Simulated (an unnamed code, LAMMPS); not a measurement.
**What do other settings change for aqueous Cd2+ and Cl-, 2.5 mol of salt per kg of water at 300 K (141 atoms)?**

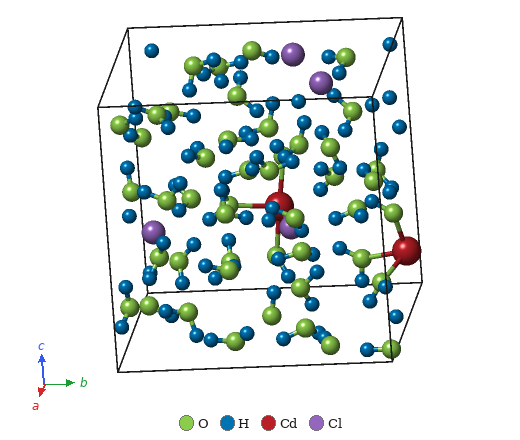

The cell (oxygen green, hydrogen blue, cadmium red, chlorine purple). Bonds to atoms that aren't drawn are left out. Some periodic images of atoms are drawn too.

Density of this cell: 1.38 g/cm³. The cell holds 141 atoms: 45 O, 90 H, 2 Cd and 4 Cl. Its edges and angles: a = 11.231 Å, b = 11.231 Å, c = 11.231 Å, α = 90.0°, β = 90.0°, γ = 90.0°. 45 H2O, 2 Cd2+, 4 Cl- placed at random, at 1.38 g/cm³; overlaps pushed apart, then 10 ps at 420 K with divalent ions of Li, Roberts, Chakravorty and Merz (J. Chem. Theory Comput. 9, 2733 (2013)); Joung-Cheatham ions (J. Phys. Chem. B 112, 9020 (2008)); SPC/E water (Berendsen, Grigera and Straatsma, J. Phys. Chem. 91, 6269 (1987)). Snapshot after 20 ps at 300 K and fixed volume.

Geometry: as built.

Reference run: Kohn-Sham DFT, PBE+D3(BJ), PAW (set soft_2), plane waves (unnamed code), cutoff 420 eV, Γ point, fermi-dirac smearing of 0.025 eV.

```
r.m.s. force component                           : 0.6093 eV/Å
pressure                                         : -0.5107 GPa
gap (highest filled to lowest empty level) : 3.938 eV
SCF cycles                                       : 9
time                                             : 10 s on 8 threads of Intel Xeon Platinum 8375C at 2.90GHz (Ice Lake), shared host
```

**Question.** The same geometry is run again with each of these changes. How far do the results move, and how long does each run take?
- functional revPBE+D3(BJ)
- support functions high
- rPW86 exchange with PBE correlation+rVV10
- k-mesh 2×2×2
- cutoff 300 eV
- functional RPBE+D3(BJ)
- functional PBEsol+D3(BJ)
- cutoff 500 eV
- basis.ecutwfc = "300 eV"

Each row is set against the plane-wave reference (Kohn-Sham DFT, PBE+D3(BJ), PAW (set soft_2), plane waves; r.m.s. force component 0.609 eV/Å). Energies are set beside the reference only for runs with its functional, potentials and electron count. The program adds a Pulay correction for the finite basis to its stress, so pressure follows the cutoff otherwise than in a code without one. Times are for 8 threads of Intel Xeon Platinum 8375C at 2.90GHz (Ice Lake), shared host. The reference's time includes ELF and grids, which some other runs skip.

| run | Δ force, r.m.s. (meV/Å) | share of r.m.s. force (%) | Δ energy (meV/atom) | Δ pressure (GPa) | Δ gap (eV) | cycles | time | host memory (GiB) |
| --- | --- | --- | --- | --- | --- | --- | --- | --- |
| reference | - | - | - | - | - | 9 | 10 s | 1.9 |
| functional revPBE+D3(BJ) | 57.2 | 9.39 | - | 0.294 | 0.246 | 9 | 7.9 s | 1.9 |
| support functions high | 12.2 | 2.00 | -5.80 | -0.0796 | 0.0011 | 18 | 3.5 min | 8.5 |
| rPW86 exchange with PBE correlation+rVV10 | 50.9 | 8.36 | - | 0.369 | -0.333 | 9 | 15 s | 2.4 |
| k-mesh 2×2×2 | 1.34 | 0.221 | -0.224 | -0.0054 | -0.004 | 9 | 62 s | 13 |
| cutoff 300 eV | 17.8 | 2.91 | 166 | -0.144 | -0.0213 | 10 | 5.6 s | 1.3 |
| functional RPBE+D3(BJ) | 66.0 | 10.8 | - | 0.151 | 0.207 | 9 | 7.5 s | 1.9 |
| functional PBEsol+D3(BJ) | 118 | 19.4 | - | -0.640 | -0.0561 | 9 | 7.3 s | 1.9 |
| cutoff 500 eV | 5.87 | 0.964 | -3.81 | -0.0368 | 0.0011 | 9 | 8.9 s | 2.4 |
| basis.ecutwfc = "300 eV" | 17.8 | 2.91 | 166 | -0.144 | -0.0213 | 10 | 5.3 s | 1.3 |

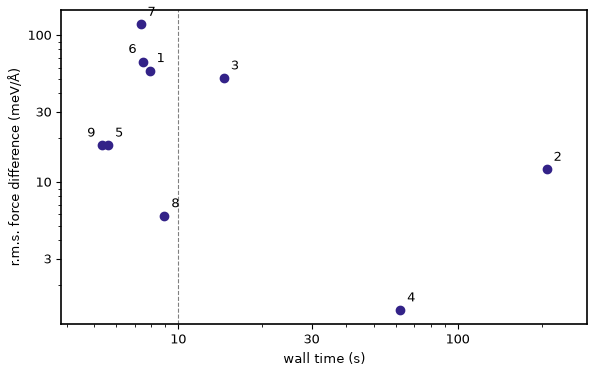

Force difference from the reference against wall time; the dashed line marks the reference's time. Points: 1 functional revPBE+D3(BJ); 2 support functions high; 3 rPW86 exchange with PBE correlation+rVV10; 4 k-mesh 2×2×2; 5 cutoff 300 eV; 6 functional RPBE+D3(BJ); 7 functional PBEsol+D3(BJ); 8 cutoff 500 eV; 9 basis.ecutwfc = "300 eV".

Among the changes of functional, dispersion, potentials or spin set against this reference, functional PBEsol+D3(BJ) moves the forces most, by 118 meV/Å r.m.s. (19 %). Among numerical settings the force difference runs from 1.3 meV/Å (k-mesh 2×2×2) to 18 meV/Å (cutoff 300 eV). At 141 atoms the run with support functions high takes roughly 21 times the time of plane waves (whose run also made extra analyses, so the like-for-like ratio is larger), in 18 SCF cycles against 9. In energy the support functions at preset levels lie below plane waves at 420 eV. Their grid holds more waves than that cutoff, so part of the difference is likely the reference's own basis error. 

[Logs are printed without paths, hosts, clocks, repeated set-up lines and the standing remarks that a program may print on its own settings, such as how far it seeks lower states.]

[Hosts, paths, dates, database ids (printed as entryN), source tags and the programs' standing remarks are cut or masked in the printed files.]
